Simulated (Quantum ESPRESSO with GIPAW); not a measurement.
## Si3N4: NMR parameters from first principles

Wanted: NMR shieldings for each site of Si3N4.

Calculated with Quantum ESPRESSO with GIPAW 8.0dev (patched build); DFT, PBEsol, plane-wave PAW (pslibrary 1.0.0 recipes), scalar-relativistic, GIPAW; a patched development version of the program.

## Step 1: The structure

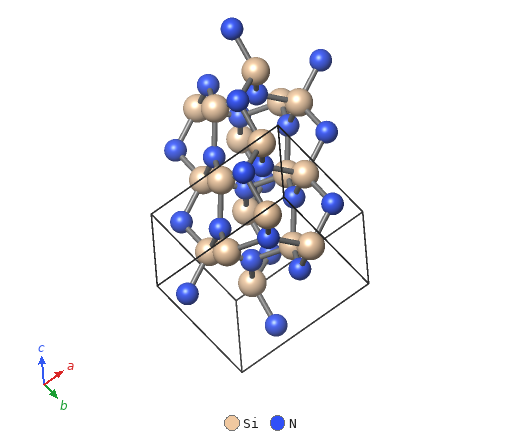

The starting structure, seen from a free direction (silicon light orange, nitrogen blue). 1×1×3 cells are drawn.

The cell is an entry of the Crystallography Open Database; it need not be the form that is stable at ambient conditions.

This structure had its atoms relaxed beforehand (DFT, PBEsol, plane-wave PAW (pslibrary 1.0.0 recipes), Quantum ESPRESSO with GIPAW), starting from the database entry, since shieldings follow bond lengths closely.

## Step 2: The SCF step

GIPAW is a response on top of the ground state, so the wavefunctions come first. Their errors pass straight into the induced current, hence the tight threshold. No empty states are asked for: the response is solved without them. The mesh has a spacing of 0.32 Å⁻¹ at most. The PAW files were made with ld1.x from the pslibrary 1.0.0 recipes, with GIPAW reconstruction switched on.

File scf.in:

```
&control
  calculation = 'scf'
  prefix = 'x'
  outdir = './tmp/'
  pseudo_dir = './'
/
&system
  ibrav = 0
  nat = 14
  ntyp = 2
  ecutwfc = 55
  ecutrho = 340
  nbnd = 32
/
&electrons
  conv_thr = 1.0d-10
  mixing_beta = 0.7
  electron_maxstep = 100
/
ATOMIC_SPECIES
  Si 28.085 Si.pbesol-n-kjpaw_psl.1.0.0-gipaw.UPF
  N 14.007 N.pbesol-n-kjpaw_psl.1.0.0-gipaw.UPF
CELL_PARAMETERS angstrom
  7.60440000 0.00000000 0.00000000
  -3.80220000 6.58560358 0.00000000
  0.00000000 0.00000000 2.90630000
ATOMIC_POSITIONS crystal
  Si 0.17343544 0.40636327 0.75000000
  Si 0.40636327 0.23292783 0.25000000
  Si 0.23292783 0.82656456 0.75000000
  Si 0.82656456 0.59363673 0.25000000
  Si 0.59363673 0.76707217 0.75000000
  Si 0.76707217 0.17343544 0.25000000
  N 0.33333333 0.66666667 0.75000000
  N 0.66666667 0.33333333 0.25000000
  N 0.32986317 0.30065869 0.75000000
  N 0.30065869 0.97079552 0.25000000
  N 0.97079552 0.67013683 0.75000000
  N 0.67013683 0.69934131 0.25000000
  N 0.69934131 0.02920448 0.75000000
  N 0.02920448 0.32986317 0.25000000
K_POINTS automatic
  3 3 7 0 0 0
```

Launch:

```
mpirun -np 8 pw.x -nk 8 -in scf.in > scf.out
```

The log of the run:

```text
[...]
as large as its charge; the limit is 4.5
     Functions over the limit replaced by smooth ones with the moment of the charge, as mend_augmentation asks: 2
     This moves results (see INPUT_PW). Waves and levels in the save fit builds from 8.0dev_s219 on
     using ibrav=0 with symmetry is DISCOURAGED, use correct ibrav instead

     bravais-lattice index     =            0
     lattice parameter (alat)  =      14.3702  a.u.
     unit-cell volume          =     982.1947 (a.u.)^3
     number of atoms/cell      =           14
     number of atomic types    =            2
     number of electrons       =        64.00
     number of Kohn-Sham states=           32
     kinetic-energy cutoff     =      55.0000  Ry
     charge density cutoff     =     340.0000  Ry
     scf convergence threshold =      1.0E-10
     mixing beta               =       0.7000
     number of iterations used =            8  plain     mixing
     Exchange-correlation= SLA-PW-PSX-PSC
                           (   1   4  10   8   0   0   0)
[...]
Si                4.00    28.08500     Si( 1.00)
     N                 5.00    14.00700     N ( 1.00)

     12 Sym. Ops., with inversion, found ( 6 have fractional translation)
[...]
number of k points=    12
[...]
Dense  grid:   103899 G-vectors     FFT dimensions: (  90,  90,  36)

     Smooth grid:    54007 G-vectors     FFT dimensions: (  72,  72,  30)

     Check: negative core charge=   -0.000004

     Initial potential from superposition of free atoms

     starting charge      63.9967, renormalised to      64.0000
     Starting wfcs are   56 randomized atomic wfcs

     Self-consistent Calculation

     iteration #  1     ecut=    55.00 Ry     beta= 0.70
     Davidson diagonalization with overlap
     ethr =  1.00E-02,  avg # of iterations =  2.0

     total energy              =    -495.90696578 Ry
     estimated scf accuracy    <       3.89296293 Ry

     iteration #  2     ecut=    55.00 Ry     beta= 0.70
     Davidson diagonalization with overlap
     ethr =  6.08E-03,  avg # of iterations =  2.3

     total energy              =    -497.21421634 Ry
     estimated scf accuracy    <       1.86543559 Ry

     iteration #  3     ecut=    55.00 Ry     beta= 0.70
     Davidson diagonalization with overlap
     ethr =  2.91E-03,  avg # of iterations =  2.0

     total energy              =    -497.46310661 Ry
     estimated scf accuracy    <       0.03299178 Ry

[...]
total energy              =    -497.48471198 Ry
[...]
iteration # 14     ecut=    55.00 Ry     beta= 0.70
     Davidson diagonalization with overlap
     ethr =  2.24E-13,  avg # of iterations =  5.7

     total energy              =    -497.48471198 Ry
     estimated scf accuracy    <          2.2E-10 Ry

     iteration # 15     ecut=    55.00 Ry     beta= 0.70
     Davidson diagonalization with overlap
     ethr =  2.24E-13,  avg # of iterations =  2.0

     End of self-consistent calculation
     [one-electron energies left out]

!    total energy              =    -497.48471198 Ry
     total all-electron energy =     -4348.290517 Ry
     estimated scf accuracy    <          8.0E-11 Ry

     The total energy is the sum of the following terms:
     one-electron contribution =     -20.71287521 Ry
     hartree contribution      =      52.32301691 Ry
     xc contribution           =     -84.05931402 Ry
     ewald contribution        =    -176.74442377 Ry
     one-center paw contrib.   =    -268.29111589 Ry

     convergence has been achieved in  15 iterations
[...]
JOB DONE.
```

Elapsed: 27 s, on 8 MPI ranks of Arm Neoverse V2, shared host; peak memory 1.5 GiB; 3.5 min of CPU time.

It converged in 15 cycles to an estimated accuracy of 8e-11 Ry, on 12 irreducible k-points.

## Step 3: Shieldings

A uniform field breaks periodicity, so gipaw.x applies it as a wave of small q and takes the limit. It solves for the first-order states, builds the induced current and gets the field at each nucleus by Biot–Savart; the PAW spheres add what the smooth waves miss near the nuclei. pawproj makes the reconstruction use the PAW data sets' own projectors.

File nmr.in:

```
&inputgipaw
  job = 'nmr'
  prefix = 'x'
  tmp_dir = './tmp/'
  restart_mode = 'from_scratch'
  verbosity = 'low'
  q_gipaw = 0.01
  spline_ps = .true.
  conv_threshold = 1.0d-11
  use_nmr_macroscopic_shape = .false.
  pawproj(1) = .true.
  pawproj(2) = .true.
/
```

Launch:

```
mpirun -np 8 gipaw.x -in nmr.in > nmr.out
```

The log of the run:

```text
[banner, memory and clock lines left out]
[a note of our patched build left out]

     Parallelizing q-star over 1 images

     IMPORTANT: XC functional enforced from input :
     Exchange-correlation= PBESOL
                           (   1   4  10   8   0   0   0)
     Any further DFT definition will be discarded
     Please, verify this is what you really want

     In N.pbesol-n-kjpaw_psl.1.0.0-gipaw.UPF the largest augmentation function (projectors 1 and 4, L = 1) is 9.4 times
     as large as its charge; the limit is 4.5
     Functions over the limit replaced by smooth ones with the moment of the charge, as in the saved run: 2

     Check: negative core charge=   -0.000004
[...]
WARNING: some symmetry operations do not permute x, y and z, so the susceptibility and the shape term are
     wrong: all shieldings move alike (in wurtzite BN nosym gave 13 and 6 ppm more at 3 and 6 points an axis).
     Run pw.x with nosym, and raise the mesh until the susceptibility stays

     alpha_pv=     36.4528 eV

     spline_ps is .false., expect some extrapolation errors

     q-space interpolation up to    66.00 Rydberg

     GIPAW job: nmr
     NMR macroscopic correction: no
[...]
Computing the magnetic susceptibility     isolve=0    ethr=  0.1000E-10
     Starting from scratch
     k-point #    1 of    12      pool #  1    cpu time:       0.7
[...]
End of magnetic susceptibility calculation

     f-sum rule (1st term):
           -63.1549          0.0007          0.0000
            -0.0007        -63.1549          0.0000
             0.0000          0.0000        -63.2194

     f-sum rule (2nd term):
            -1.0307         -0.0008          0.0000
             0.0008         -1.0307          0.0000
             0.0000         -0.0000         -1.0078

     f-sum rule (should be   -64.1816):
           -64.1856         -0.0001          0.0000
             0.0001        -64.1856          0.0000
             0.0000          0.0000        -64.2272

[... susceptibilities left out ...]
     Contributions to the NMR chemical shifts: -------------------------------

     Macroscopic shape contribution in ppm:                    0.00
             0.0000          0.0000          0.0000
             0.0000          0.0000          0.0000
             0.0000          0.0000          0.0000

     Core contribution in ppm:

     Atom  1  Si  pos: ( -0.029746  0.351921  0.286640)  core sigma:         836.91
     Atom  2  Si  pos: (  0.289899  0.201721  0.095547)  core sigma:         836.91
     Atom  3  Si  pos: ( -0.180354  0.715826  0.286640)  core sigma:         836.91
     Atom  4  Si  pos: (  0.529746  0.514104  0.095547)  core sigma:         836.91
     Atom  5  Si  pos: (  0.210101  0.664304  0.286640)  core sigma:         836.91
     Atom  6  Si  pos: (  0.680354  0.150199  0.095547)  core sigma:         836.91
     Atom  7  N   pos: ( -0.000000  0.577350  0.286640)  core sigma:         235.22
     Atom  8  N   pos: (  0.500000  0.288675  0.095547)  core sigma:         235.22
     Atom  9  N   pos: (  0.179534  0.260378  0.286640)  core sigma:         235.22
     Atom 10  N   pos: ( -0.184739  0.840734  0.095547)  core sigma:         235.22
     Atom 11  N   pos: (  0.635727  0.580356  0.286640)  core sigma:         235.22
     Atom 12  N   pos: (  0.320466  0.605647  0.095547)  core sigma:         235.22
     Atom 13  N   pos: (  0.684739  0.025292  0.286640)  core sigma:         235.22
     Atom 14  N   pos: ( -0.135727  0.285670  0.095547)  core sigma:         235.22

     Bare contribution in ppm:

     Atom  1  Si  pos: ( -0.029746  0.351921  0.286640)  bare sigma:         -31.43
[...]
Atom  2  Si  pos: (  0.289899  0.201721  0.095547)  bare sigma:         -31.43
[...]
Atom  3  Si  pos: ( -0.180354  0.715826  0.286640)  bare sigma:         -31.43
[...]
Atom  4  Si  pos: (  0.529746  0.514104  0.095547)  bare sigma:         -31.43
[...]
Atom  5  Si  pos: (  0.210101  0.664304  0.286640)  bare sigma:         -31.43
[...]
Atom  6  Si  pos: (  0.680354  0.150199  0.095547)  bare sigma:         -31.43
[...]
Atom  7  N   pos: ( -0.000000  0.577350  0.286640)  bare sigma:           3.92
[...]
Atom  8  N   pos: (  0.500000  0.288675  0.095547)  bare sigma:           3.92
[...]
Atom  9  N   pos: (  0.179534  0.260378  0.286640)  bare sigma:          12.75
[...]
Atom 10  N   pos: ( -0.184739  0.840734  0.095547)  bare sigma:          12.75
[...]
Atom 11  N   pos: (  0.635727  0.580356  0.286640)  bare sigma:          12.75
[...]
Atom 12  N   pos: (  0.320466  0.605647  0.095547)  bare sigma:          12.75
[...]
Atom 13  N   pos: (  0.684739  0.025292  0.286640)  bare sigma:          12.75
[...]
Atom 14  N   pos: ( -0.135727  0.285670  0.095547)  bare sigma:          12.75
[...]
Diamagnetic contribution in ppm:

     Atom  1  Si  pos: ( -0.029746  0.351921  0.286640)  dia sigma:           1.85
[...]
Atom  7  N   pos: ( -0.000000  0.577350  0.286640)  para sigma:         -82.95
[...]
Atom  8  N   pos: (  0.500000  0.288675  0.095547)  para sigma:         -82.95
[...]
Atom  9  N   pos: (  0.179534  0.260378  0.286640)  para sigma:         -71.31
[...]
Atom 10  N   pos: ( -0.184739  0.840734  0.095547)  para sigma:         -71.31
[...]
Atom 11  N   pos: (  0.635727  0.580356  0.286640)  para sigma:         -71.31
[...]
Atom 12  N   pos: (  0.320466  0.605647  0.095547)  para sigma:         -71.31
[...]
Atom 13  N   pos: (  0.684739  0.025292  0.286640)  para sigma:         -71.31
[...]
Atom 14  N   pos: ( -0.135727  0.285670  0.095547)  para sigma:         -71.31
[...]
Paramagnetic US occ-occ contribution in ppm:

     Atom  1  Si  pos: ( -0.029746  0.351921  0.286640)  para_oo sigma:          -2.84
[...]
Atom  2  Si  pos: (  0.289899  0.201721  0.095547)  para_oo sigma:          -2.84
[...]
Atom  3  Si  pos: ( -0.180354  0.715826  0.286640)  para_oo sigma:          -2.84
[...]
Atom  4  Si  pos: (  0.529746  0.514104  0.095547)  para_oo sigma:          -2.84
[...]
Atom  5  Si  pos: (  0.210101  0.664304  0.286640)  para_oo sigma:          -2.84
[...]
Atom  6  Si  pos: (  0.680354  0.150199  0.095547)  para_oo sigma:          -2.84
[...]
Atom  7  N   pos: ( -0.000000  0.577350  0.286640)  para_oo sigma:          -1.16
[...]
Atom  8  N   pos: (  0.500000  0.288675  0.095547)  para_oo sigma:          -1.16
[...]
Atom  9  N   pos: (  0.179534  0.260378  0.286640)  para_oo sigma:          -1.12
[...]
Atom 10  N   pos: ( -0.184739  0.840734  0.095547)  para_oo sigma:          -1.12
[...]
Atom 11  N   pos: (  0.635727  0.580356  0.286640)  para_oo sigma:          -1.12
[...]
Atom 12  N   pos: (  0.320466  0.605647  0.095547)  para_oo sigma:          -1.12
[...]
Atom 13  N   pos: (  0.684739  0.025292  0.286640)  para_oo sigma:          -1.12
[...]
Atom 14  N   pos: ( -0.135727  0.285670  0.095547)  para_oo sigma:          -1.12
[...]
Paramagnetic US L_R Q_R contribution in ppm:

     Atom  1  Si  pos: ( -0.029746  0.351921  0.286640)  para_lq sigma:          10.63
[...]
Atom  2  Si  pos: (  0.289899  0.201721  0.095547)  para_lq sigma:          10.63
[...]
Atom  3  Si  pos: ( -0.180354  0.715826  0.286640)  para_lq sigma:          10.63
[...]
Atom  4  Si  pos: (  0.529746  0.514104  0.095547)  para_lq sigma:          10.63
[...]
Atom  5  Si  pos: (  0.210101  0.664304  0.286640)  para_lq sigma:          10.63
[...]
Atom  6  Si  pos: (  0.680354  0.150199  0.095547)  para_lq sigma:          10.63
[...]
Atom  7  N   pos: ( -0.000000  0.577350  0.286640)  para_lq sigma:         -50.06
[...]
Atom  8  N   pos: (  0.500000  0.288675  0.095547)  para_lq sigma:         -50.06
[...]
Atom  9  N   pos: (  0.179534  0.260378  0.286640)  para_lq sigma:         -50.23
[...]
Atom 10  N   pos: ( -0.184739  0.840734  0.095547)  para_lq sigma:         -50.23
[...]
Atom 11  N   pos: (  0.635727  0.580356  0.286640)  para_lq sigma:         -50.23
[...]
Atom 12  N   pos: (  0.320466  0.605647  0.095547)  para_lq sigma:         -50.23
[...]
Atom 13  N   pos: (  0.684739  0.025292  0.286640)  para_lq sigma:         -50.23
[...]
Atom 14  N   pos: ( -0.135727  0.285670  0.095547)  para_lq sigma:         -50.23
[...]
Total NMR chemical shifts in ppm: ---------------------------------------
     (adopting the Simpson convention for anisotropy and asymmetry)-----------

     Atom  1  Si  pos: ( -0.029746  0.351921  0.286640)  Total sigma:         374.01
           359.1453         -7.2271         -0.0000
             6.1693        379.5730          0.0000
            -0.0000          0.0000        383.3139

     Si      1    anisotropy:    -22.32    eta:    0.2505
[...]
Atom  2  Si  pos: (  0.289899  0.201721  0.095547)  Total sigma:         374.01
[... its tensor is left out ...]
     Atom  3  Si  pos: ( -0.180354  0.715826  0.286640)  Total sigma:         374.01
[... its tensor is left out ...]
     Atom  4  Si  pos: (  0.529746  0.514104  0.095547)  Total sigma:         374.01
[... its tensor is left out ...]
     Atom  5  Si  pos: (  0.210101  0.664304  0.286640)  Total sigma:         374.01
[... its tensor is left out ...]
     Atom  6  Si  pos: (  0.680354  0.150199  0.095547)  Total sigma:         374.01
[... its tensor is left out ...]
     Atom  7  N   pos: ( -0.000000  0.577350  0.286640)  Total sigma:         112.21
            98.6488          3.6177         -0.0000
            -3.6177         98.6488         -0.0000
            -0.0000         -0.0000        139.3308

     N       7    anisotropy:     40.68    eta:    0.0000
[...]
Atom  8  N   pos: (  0.500000  0.288675  0.095547)  Total sigma:         112.21
[... its tensor is left out ...]
     Atom  9  N   pos: (  0.179534  0.260378  0.286640)  Total sigma:         132.51
           132.6625          5.1520          0.0000
             5.2415        150.7364          0.0000
            -0.0000          0.0000        114.1295

     N       9    anisotropy:     29.42    eta:    0.8741
[...]
Atom 10  N   pos: ( -0.184739  0.840734  0.095547)  Total sigma:         132.51
[... its tensor is left out ...]
     Atom 11  N   pos: (  0.635727  0.580356  0.286640)  Total sigma:         132.51
[... its tensor is left out ...]
     Atom 12  N   pos: (  0.320466  0.605647  0.095547)  Total sigma:         132.51
[... its tensor is left out ...]
     Atom 13  N   pos: (  0.684739  0.025292  0.286640)  Total sigma:         132.51
[... its tensor is left out ...]
     Atom 14  N   pos: ( -0.135727  0.285670  0.095547)  Total sigma:         132.51
[... its tensor is left out ...]
```

The job ended after 3.7 min (8 MPI ranks; peak memory 0.85 GiB; 30 min of CPU time).

The f-sum rule is met to 0.046 of 64.2 (0.07 %). Converged shieldings require that this miss be small, but a small miss does not prove them. gipaw.x warns that with these symmetry operations the susceptibility and the shape term are unreliable; the other terms are not touched. This build smooths some augmentation functions of the files as it reads them, which, it says, moves results; by how much was not measured here.

From the symmetric part of each tensor, with principal values σ11 ≤ σ22 ≤ σ33: σ_iso is their mean, the span is σ33 − σ11 and the skew 3(σ_iso − σ22)/span. (gipaw.x prints an anisotropy in another convention.)

```
site  atom no.  atoms in cell  σ_iso (ppm)  span (ppm)   skew
  Si         1              6        374.0        24.2  -0.69
N(1)         7              2        112.2        40.7   1.00
N(2)         9              6        132.5        38.0   0.10
```

The macroscopic shape term is switched off. For a spherical sample the valence susceptibility of this run would add about 8 ppm to every site, a rough estimate, since the susceptibility converges slowly and lacks part of the PAW terms, above all in hexagonal and trigonal cells. Differences within the crystal don't depend on it, but shieldings of different compounds can't be compared to better than a few ppm without it.

An axis of order three or more runs through N(1), so two principal values coincide and the skew is ±1. In this run the largest span is that of N(1) (site symmetry -6), with principal values 98.6, 98.6 and 139.3 ppm.

## Step 4: From shieldings to shifts

Covalently bonded atoms count as neighbours within 1.18 times the sum of their radii. Otherwise a cation's neighbours lie within 1.2 times its shortest bond (1.3 for large cations, each anion's radius taken off where they differ), and an anion's are the cations that count it.

```
site  atom no.  atoms in cell  surroundings     bonds (Å)  σ_iso (ppm)
  Si         1              6          SiN4  1.73 to 1.74        374.0
N(1)         7              2  bound to Si3         1.729        112.2
N(2)         9              6  bound to Si3         1.737        132.5
```

The 2 N sites spread over 20.3 ppm in shielding, from N(1) (least shielded) to N(2).

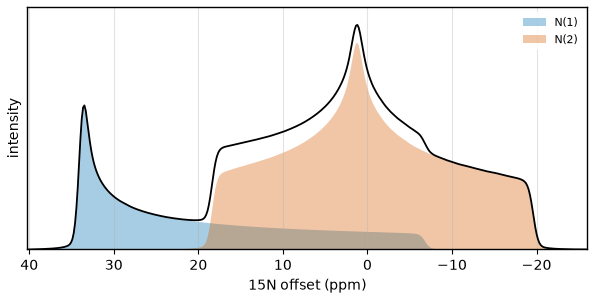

Simulated spectrum: 15N static powder, 23.5 T (101.5 MHz), lines broadened by 1.1 ppm; the axis counts ppm from the isotropic position of N(2), as −Δσ; rigid lattice, with dipolar and J couplings left out. Most prominent maxima (ppm: height): 33.5: 0.64, 1.2: 1.00.

## Step 5: Summary of results

- 29Si shielding without shape term: 374.0 ppm
- 15N shielding without shape term: 112.2, 132.5 ppm

In words: 29Si has one site (SiN4), with isotropic shielding 374.0 ppm (shape term left out). A shift needs a reference, δ = σ_ref − σ, fixed on measured compounds; for 29Si of this kind at this level too few were at hand, or they scattered too widely about a line, so none is given. No sound run at another cutoff or mesh is at hand, so convergence rests on the f-sum rule and on experience with these files. This build of gipaw.x prints that it is not audited and that its numbers are no references by themselves. It also reports spline_ps as false although the input sets it; why was not traced.

[Banner, clock, file and message-heading lines were taken out of the pw.x and gipaw.x logs.]

[Logs are printed without paths, hosts, clocks, repeated set-up lines and the standing remarks that a program may print on its own settings, such as how far it seeks lower states.]

[Hosts, paths, dates, database ids (printed as entryN), source tags and the programs' standing remarks are cut or masked in the printed files.]

[Where no reference line passes its bar on scatter, no shift is given, so a measured shift of this compound may stand uncompared.]
